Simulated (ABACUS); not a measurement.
KCl: band-structure run

- system: KCl (2 atoms in the cell)
- method: Kohn-Sham DFT of a periodic cell, HCTH407, PseudoDojo NC SR 0.5 PBE stringent, no spin polarisation (ABACUS 3.10.1)

The structure derives from an entry of the Crystallography Open Database. It belongs to a series of runs on one base structure; here: bands on the converged density.

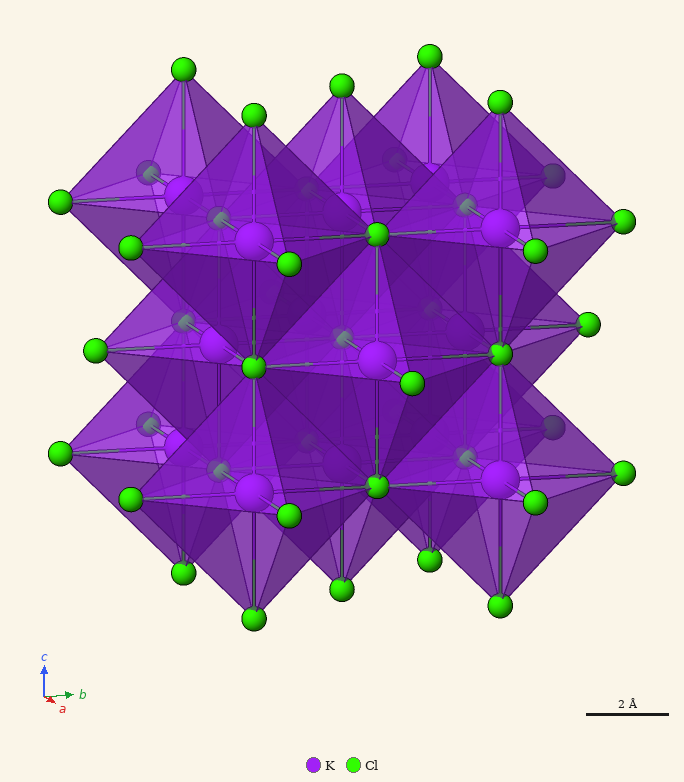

Fig. 1: The structure (polyhedral view of the cell 4 times as large as that of the calculation, set on its symmetry axes, seen slightly off an axis; polyhedra are completed across the faces of the cell).

### Input
```
INPUT_PARAMETERS
suffix              KCl
calculation         nscf
basis_type          pw
pseudo_dir          ./
symmetry            -1
dft_functional      GGA_XC_HCTH_407
ecutwfc             74.0
pseudo_rcut         10
nspin               1
nbands              18
ks_solver           dav
smearing_method     fd
smearing_sigma      0.00367493
scf_thr             1e-08
scf_nmax            100
mixing_type         broyden
mixing_beta         0.7
init_chg            file
pw_diag_thr         1e-07
out_band            1
kpar                4
```

### File STRU
```
ATOMIC_SPECIES
K 39.0983 K.upf
Cl 35.4500 Cl.upf

LATTICE_CONSTANT
1.8897261246

LATTICE_VECTORS
0.0000000000 3.1464700000 3.1464700000
3.1464700000 0.0000000000 3.1464700000
3.1464700000 3.1464700000 0.0000000000

ATOMIC_POSITIONS
Direct

K
0.0
1
0.0000000000 0.0000000000 0.0000000000 1 1 1

Cl
0.0
1
0.5000000000 0.5000000000 0.5000000000 1 1 1
```

### File KPT
```
K_POINTS
12
Line
0.00000000 0.00000000 0.00000000 10 // G
0.50000000 0.00000000 0.50000000 10 // X
0.50000000 0.25000000 0.75000000 10 // W
0.37500000 0.37500000 0.75000000 10 // K
0.00000000 0.00000000 0.00000000 10 // G
0.50000000 0.50000000 0.50000000 10 // L
0.62500000 0.25000000 0.62500000 10 // U
0.50000000 0.25000000 0.75000000 10 // W
0.50000000 0.50000000 0.50000000 10 // L
0.37500000 0.37500000 0.75000000 1 // K
0.62500000 0.25000000 0.62500000 10 // U
0.50000000 0.00000000 0.50000000 1 // X
```

Hardware: 4 threads of Intel Xeon @ 2.50GHz (Skylake/Cascade Lake), 16 GiB of memory available, shared host.

Run as:
```bash
OMP_NUM_THREADS=1 mpirun -np 4 abacus > log
```

### The program's output
```
ABACUS v3.10.1

               Atomic-orbital Based Ab-initio Computation at UStc

 ------------------------------------------------------------------------------------

 READING GENERAL INFORMATION
                           global_out_dir = OUT.KCl/
                           global_in_card = INPUT
                               pseudo_dir = ./
                              orbital_dir =
                                    DSIZE = 4
                                    GSIZE = 1

 READING UNITCELL INFORMATION
                                    ntype = 2
                  lattice constant (Bohr) = 1.88973
              lattice constant (Angstrom) = 1

 READING ATOM TYPE 1
                               atom label = K
                      L=0, number of zeta = 1
                      L=1, number of zeta = 1
                      L=2, number of zeta = 1
             number of atom for this type = 1

 READING ATOM TYPE 2
                               atom label = Cl
                      L=0, number of zeta = 1
                      L=1, number of zeta = 1
                      L=2, number of zeta = 1
             number of atom for this type = 1

                        TOTAL ATOM NUMBER = 2
DIRECT COORDINATES
    atom                   x                   y                   z     mag                  vx                  vy                  vz
taud_K1            0.0000000000        0.0000000000        0.0000000000  0.0000        0.0000000000        0.0000000000        0.0000000000
taud_Cl1            0.5000000000        0.5000000000        0.5000000000  0.0000        0.0000000000        0.0000000000        0.0000000000

                          Volume (Bohr^3) = 420.434
                             Volume (A^3) = 62.3018

 Lattice vectors: (Cartesian coordinate: in unit of a_0)
                   +0            +3.14647            +3.14647
             +3.14647                  +0            +3.14647
             +3.14647            +3.14647                  +0
 Reciprocal vectors: (Cartesian coordinate: in unit of 2 pi/a_0)
            -0.158908           +0.158908           +0.158908
            +0.158908           -0.158908           +0.158908
            +0.158908           +0.158908           -0.158908
 The esolver type has been set to : ksdft_pw

                PAO radial cut off (Bohr) = 10

 Read in pseudopotential file is K.upf
                     pseudopotential type = NC
          exchange-correlation functional = PBE
                 nonlocal core correction = 1
                        valence electrons = 9
                                     lmax = 2
                           number of zeta = 3
                     number of projectors = 6
                           L of projector = 0
                           L of projector = 0
                           L of projector = 1
                           L of projector = 1
                           L of projector = 2
                           L of projector = 2
 XC functional updated to : GGA_XC_HCTH_407
          exchange-correlation functional = GGA_XC_HCTH_407
                PAO radial cut off (Bohr) = 10

 Read in pseudopotential file is Cl.upf
                     pseudopotential type = NC
          exchange-correlation functional = PBE
                 nonlocal core correction = 1
                        valence electrons = 7
                                     lmax = 2
                           number of zeta = 2
                     number of projectors = 6
                           L of projector = 0
                           L of projector = 0
                           L of projector = 1
                           L of projector = 1
                           L of projector = 2
                           L of projector = 2
 XC functional updated to : GGA_XC_HCTH_407
          exchange-correlation functional = GGA_XC_HCTH_407
     initial pseudo atomic orbital number = 9

 SETUP THE ELECTRONS NUMBER
             electron number of element K = 9
       total electron number of element K = 9
            electron number of element Cl = 7
      total electron number of element Cl = 7
            AUTOSET number of electrons:  = 16
                           occupied bands = 8
                                   NBANDS = 18
                                   NLOCAL = 18

%%%%%%%%%%%%%%%%%%%%%%%%%%%%%%%%%%%%%%%%%%%%%%%%%%%%%%%%%%%%%%%%%%%%%%%%%%%%%%%%%%%%%%%%%%%%%%%%%%%%%%%%%%
 Warning: the number of valence electrons in pseudopotential > 1 for K: [Ar] 4s1
 Pseudopotentials with additional electrons can yield (more) accurate outcomes, but may be less efficient.
 If you're confident that your chosen pseudopotential is appropriate, you can safely ignore this warning.
%%%%%%%%%%%%%%%%%%%%%%%%%%%%%%%%%%%%%%%%%%%%%%%%%%%%%%%%%%%%%%%%%%%%%%%%%%%%%%%%%%%%%%%%%%%%%%%%%%%%%%%%%%

 SETUP THE PLANE WAVE BASIS
 energy cutoff for charge/potential (unit:Ry) = 296
            fft grid for charge/potential = [ 48, 48, 48 ]
                        fft grid division = [ 1, 1, 1 ]
        big fft grid for charge/potential = [ 48, 48, 48 ]
                                     nbxx = 110592
                                     nrxx = 110592

 SETUP PLANE WAVES FOR CHARGE/POTENTIAL
                    number of plane waves = 36085
                         number of sticks = 1429

 PARALLEL PW FOR CHARGE/POTENTIAL
     PROC   COLUMNS(POT)             PW
        1           1429          36085
 --------------- sum -------------------
        1           1429          36085
                            number of |g| = 356
                                  max |g| = 26.7669
                                  min |g| = 0

----------- Double Check Mixing Parameters Begin ------------
mixing_type: broyden
mixing_beta: 0.7
mixing_gg0: 1
mixing_gg0_min: 0.1
mixing_ndim: 8
----------- Double Check Mixing Parameters End ------------

 SETUP K-POINTS
                                    nspin = 1
                                   nkstot = 102
K-POINTS DIRECT COORDINATES
 KPOINTS    DIRECT_X    DIRECT_Y    DIRECT_Z  WEIGHT
       1  0.00000000  0.00000000  0.00000000  1.0000
       2  0.05000000  0.00000000  0.05000000  1.0000
       3  0.10000000  0.00000000  0.10000000  1.0000
       4  0.15000000  0.00000000  0.15000000  1.0000
       5  0.20000000  0.00000000  0.20000000  1.0000
       6  0.25000000  0.00000000  0.25000000  1.0000
       7  0.30000000  0.00000000  0.30000000  1.0000
       8  0.35000000  0.00000000  0.35000000  1.0000
       9  0.40000000  0.00000000  0.40000000  1.0000
      10  0.45000000  0.00000000  0.45000000  1.0000
      11  0.50000000  0.00000000  0.50000000  1.0000
      12  0.50000000  0.02500000  0.52500000  1.0000
      13  0.50000000  0.05000000  0.55000000  1.0000
      14  0.50000000  0.07500000  0.57500000  1.0000
      15  0.50000000  0.10000000  0.60000000  1.0000
      16  0.50000000  0.12500000  0.62500000  1.0000
      17  0.50000000  0.15000000  0.65000000  1.0000
      18  0.50000000  0.17500000  0.67500000  1.0000
      19  0.50000000  0.20000000  0.70000000  1.0000
      20  0.50000000  0.22500000  0.72500000  1.0000
      21  0.50000000  0.25000000  0.75000000  1.0000
      22  0.48750000  0.26250000  0.75000000  1.0000
      23  0.47500000  0.27500000  0.75000000  1.0000
      24  0.46250000  0.28750000  0.75000000  1.0000
      25  0.45000000  0.30000000  0.75000000  1.0000
      26  0.43750000  0.31250000  0.75000000  1.0000
      27  0.42500000  0.32500000  0.75000000  1.0000
      28  0.41250000  0.33750000  0.75000000  1.0000
      29  0.40000000  0.35000000  0.75000000  1.0000
      30  0.38750000  0.36250000  0.75000000  1.0000
[... 72 further k points ...]

           k-point number in this process = 26
       minimum distributed K point number = 25

[... K-POINTS CARTESIAN COORDINATES: 26 rows ...]

[... K-POINTS DIRECT COORDINATES: 26 rows ...]

 SETUP PLANE WAVES FOR WAVE FUNCTIONS
     energy cutoff for wavefunc (unit:Ry) = 74
              fft grid for wave functions = [ 48, 48, 48 ]
                    number of plane waves = 5577
                         number of sticks = 421

 PARALLEL PW FOR WAVE FUNCTIONS
     PROC   COLUMNS(POT)             PW
        1            421           5577
 --------------- sum -------------------
        1            421           5577

 SETUP NONLOCAL PSEUDOPOTENTIALS IN PLANE WAVE BASIS
 K non-local projectors:
 projector 1 L=0
 projector 2 L=0
 projector 3 L=1
 projector 4 L=1
 projector 5 L=2
 projector 6 L=2
 Cl non-local projectors:
 projector 1 L=0
 projector 2 L=0
 projector 3 L=1
 projector 4 L=1
 projector 5 L=2
 projector 6 L=2
      TOTAL NUMBER OF NONLOCAL PROJECTORS = 36

 Init Non-Local PseudoPotential table :
 Init Non-Local-Pseudopotential done.

                                     npwx = 4573

 Make real space PAO into reciprocal space.
       max mesh points in Pseudopotential = 1001
     dq(describe PAO in reciprocal space) = 0.01
                                    max q = 1037

 number of pseudo atomic orbitals for K is 3
WARNING: norm of atomic wavefunction # 3 of atomic type K is 0.990334, renormalized

 number of pseudo atomic orbitals for Cl is 2

 -------------------------------------------
 NONSELF-CONSISTENT
 -------------------------------------------
                                 init_chg = file
 try to read charge from file
 Read in the charge density: OUT.KCl//KCl-CHARGE-DENSITY.restart

 PW ALGORITHM --------------- ION=   1  ELEC=   1--------------------------------

 k(1/102) Iter steps (avg)=20 threshold=1e-07
 k(2/102) Iter steps (avg)=23 threshold=1e-07
 k(3/102) Iter steps (avg)=22 threshold=1e-07
 k(4/102) Iter steps (avg)=17 threshold=1e-07
 k(5/102) Iter steps (avg)=18 threshold=1e-07
 k(6/102) Iter steps (avg)=19 threshold=1e-07
 k(7/102) Iter steps (avg)=19 threshold=1e-07
 k(8/102) Iter steps (avg)=22 threshold=1e-07
 k(9/102) Iter steps (avg)=24 threshold=1e-07
 k(10/102) Iter steps (avg)=30 threshold=1e-07
 k(11/102) Iter steps (avg)=25 threshold=1e-07
 k(12/102) Iter steps (avg)=24 threshold=1e-07
 k(13/102) Iter steps (avg)=23 threshold=1e-07
 k(14/102) Iter steps (avg)=23 threshold=1e-07
 k(15/102) Iter steps (avg)=21 threshold=1e-07
 k(16/102) Iter steps (avg)=22 threshold=1e-07
 k(17/102) Iter steps (avg)=23 threshold=1e-07
 k(18/102) Iter steps (avg)=23 threshold=1e-07
 k(19/102) Iter steps (avg)=22 threshold=1e-07
 k(20/102) Iter steps (avg)=23 threshold=1e-07
 k(21/102) Iter steps (avg)=22 threshold=1e-07
 k(22/102) Iter steps (avg)=22 threshold=1e-07
 k(23/102) Iter steps (avg)=30 threshold=1e-07
 k(24/102) Iter steps (avg)=22 threshold=1e-07
 k(25/102) Iter steps (avg)=23 threshold=1e-07
 k(26/102) Iter steps (avg)=21 threshold=1e-07
[... levels at 26 k points of this process ...]

 Density error is 0.00000000000
                          Error Threshold = 1.00000000000e-07
----------------------------------------------------------
     Energy           Rydberg                 eV
----------------------------------------------------------
 E_KohnSham     -93.8343767571       -1276.6821921755
 E_KS(sigma->0) -93.8343767571       -1276.6821921755
 E_Harris       -93.8343767571       -1276.6821921755
 E_band         -9.8853043007        -134.4964649535
 E_one_elec     -29.8331363595       -405.9006436996
 E_Hartree      20.3195289171        276.4613739486
 E_xc           -22.6538892696       -308.2219759270
 E_Ewald        -61.6668800452       -839.0209464975
 E_entropy(-TS) 0.0000000000         0.0000000000
 E_descf        0.0000000000         0.0000000000
 E_exx          0.0000000000         0.0000000000
 E_Fermi        0.2395553223         3.2593173690
----------------------------------------------------------

 charge density convergence is achieved
 final etot is -1276.6821922 eV
 EFERMI = 3.2593173690 eV

 STATE ENERGY(eV) AND OCCUPATIONS    NSPIN == 1
 1/26 kpoint (Cartesian) = 0.0000 0.0000 0.0000 (4573 pws)
       1       -26.7929      0.0196078
       2       -11.3011      0.0196078
       3       -10.1611      0.0196078
       4       -10.1611      0.0196078
       5       -10.1611      0.0196078
       6       0.832620      0.0196078
       7       0.832620      0.0196078
       8       0.832620      0.0196078
       9        6.63955    8.55313e-32
      10        9.52761    7.02605e-57
      11        9.52761    7.02605e-57
      12        9.52761    7.02605e-57
      13        10.2869    1.78409e-63
      14        10.2869    1.78409e-63
      15        14.5769        0.00000
      16        16.7257        0.00000
      17        16.7257        0.00000
      18        16.7257        0.00000

 2/26 kpoint (Cartesian) = 0.0000 0.015891 0.0000 (4553 pws)
       1       -26.7926      0.0196078
       2       -11.3096      0.0196078
       3       -10.1622      0.0196078
       4       -10.1622      0.0196078
       5       -10.1492      0.0196078
       6       0.788435      0.0196078
       7       0.826022      0.0196078
       8       0.826022      0.0196078
       9        6.71765    1.79369e-32
      10        9.46188    2.61584e-56
      11        9.58976    2.02725e-57
      12        9.58976    2.02724e-57
      13        10.3048    1.24712e-63
      14        10.3559    4.49097e-64
      15        14.6862        0.00000
      16        16.5694        0.00000
      17        16.5694        0.00000
      18        16.7574        0.00000

 3/26 kpoint (Cartesian) = 0.0000 0.031782 0.0000 (4561 pws)
       1       -26.7917      0.0196078
       2       -11.3304      0.0196078
       3       -10.1655      0.0196078
       4       -10.1655      0.0196078
       5       -10.1197      0.0196078
       6       0.672190      0.0196078
       7       0.807387      0.0196078
       8       0.807387      0.0196078
       9        6.93470    2.33572e-34
      10        9.28473    9.04314e-55
      11        9.77309    5.18191e-59
      12        9.77309    5.18190e-59
      13        10.3575    4.35045e-64
      14        10.5564    8.14417e-66
      15        14.9809        0.00000
      16        16.1928        0.00000
      17        16.1928        0.00000
      18        16.8649        0.00000

 4/26 kpoint (Cartesian) = 0.0000 0.047672 0.0000 (4528 pws)
       1       -26.7904      0.0196078
       2       -11.3533      0.0196078
       3       -10.1707      0.0196078
       4       -10.1707      0.0196078
       5       -10.0866      0.0196078
       6       0.522268      0.0196078
       7       0.779822      0.0196078
       8       0.779822      0.0196078
       9        7.25091    4.18726e-37
      10        9.04044    1.19732e-52
      11        10.0683    1.41355e-61
      12        10.0683    1.41355e-61
      13        10.4417    8.07874e-65
      14        10.8655    1.68192e-68
      15        15.3702        0.00000
      16        15.7355        0.00000
      17        15.7355        0.00000
      18        15.9420        0.00000

 5/26 kpoint (Cartesian) = 0.0000 0.063563 0.0000 (4552 pws)
       1       -26.7887      0.0196078
       2       -11.3676      0.0196078
       3       -10.1772      0.0196078
       4       -10.1772      0.0196078
       5       -10.0653      0.0196078
       6       0.379081      0.0196078
       7       0.747482      0.0196078
       8       0.747482      0.0196078
       9        7.62604    2.30982e-40
      10        8.77240    2.54906e-50
      11        10.4595    5.65459e-65
      12        10.4595    5.65459e-65
      13        10.5518    8.92874e-66
      14        11.2356    1.02714e-71
      15        14.9054        0.00000
      16        15.2838        0.00000
      17        15.2838        0.00000
      18        15.7327        0.00000

 6/26 kpoint (Cartesian) = 0.0000 0.079454 0.0000 (4552 pws)
       1       -26.7869      0.0196078
       2       -11.3659      0.0196078
       3       -10.1845      0.0196078
       4       -10.1845      0.0196078
       5       -10.0671      0.0196078
       6       0.271336      0.0196078
       7       0.714555      0.0196078
       8       0.714555      0.0196078
       9        8.03185    6.89779e-44
      10        8.51240    4.62087e-48
      11        10.6797    6.91444e-67
      12        10.9221    5.42281e-69
      13        10.9221    5.42281e-69
      14        11.5885    8.82647e-75
      15        13.9524        0.00000
      16        14.8916        0.00000
      17        14.8916        0.00000
      18        15.9898        0.00000

[... levels at 20 further k points ...]

 --------------------------------------------
 !FINAL_ETOT_IS -1276.682192175522 eV
 --------------------------------------------

 Output bands in file: OUT.KCl/BANDS_1.dat
```

### Standard output
```
ABACUS v3.10.1

               Atomic-orbital Based Ab-initio Computation at UStc

 dft_functional readin is: GGA_XC_HCTH_407
 dft_functional in pseudopot file is: PBE
 Please make sure this is what you need
 dft_functional readin is: GGA_XC_HCTH_407
 dft_functional in pseudopot file is: PBE
 Please make sure this is what you need

%%%%%%%%%%%%%%%%%%%%%%%%%%%%%%%%%%%%%%%%%%%%%%%%%%%%%%%%%%%%%%%%%%%%%%%%%%%%%%%%%%%%%%%%%%%%%%%%%%%%%%%%%
 Warning: the number of valence electrons in pseudopotential > 1 for K: [Ar] 4s1
 Pseudopotentials with additional electrons can yield (more) accurate outcomes, but may be less efficient.
 If you're confident that your chosen pseudopotential is appropriate, you can safely ignore this warning.
%%%%%%%%%%%%%%%%%%%%%%%%%%%%%%%%%%%%%%%%%%%%%%%%%%%%%%%%%%%%%%%%%%%%%%%%%%%%%%%%%%%%%%%%%%%%%%%%%%%%%%%%%

 UNIFORM GRID DIM        : 48 * 48 * 48
 UNIFORM GRID DIM(BIG)   : 48 * 48 * 48
func,idGGA_XC_HCTH_407 164
 ---------------------------------------------------------
 ---------------------------------------------------------
 SPIN    KPOINTS         PROCESSORS  THREADS
 1       102             4           4
 ---------------------------------------------------------
 Use plane wave basis
 ---------------------------------------------------------
 ELEMENT NATOM       XC
 K       1
 Cl      1
 ---------------------------------------------------------
 Initial plane wave basis and FFT box
 ---------------------------------------------------------
 -------------------------------------------
 NONSELF-CONSISTENT :
 -------------------------------------------
 START CHARGE      : file
 ITER       ETOT/eV          EDIFF/eV         DRHO     TIME/s
 DA1     -1.27668219e+03   0.00000000e+00   0.0000e+00  19.42
```

### Key numbers

| quantity | value |
| --- | --- |
| outcome | converged |
| space group (tolerance 0.01 Å) | Fm-3m (225) |
| electrons treated | 16 |
| Fermi energy of the self-consistent step | 3.164 eV |
| gap on the band path | 5.81 eV |
| wall time | 20 s (CPU time 80 s) |
| peak memory | 0.48 GiB |
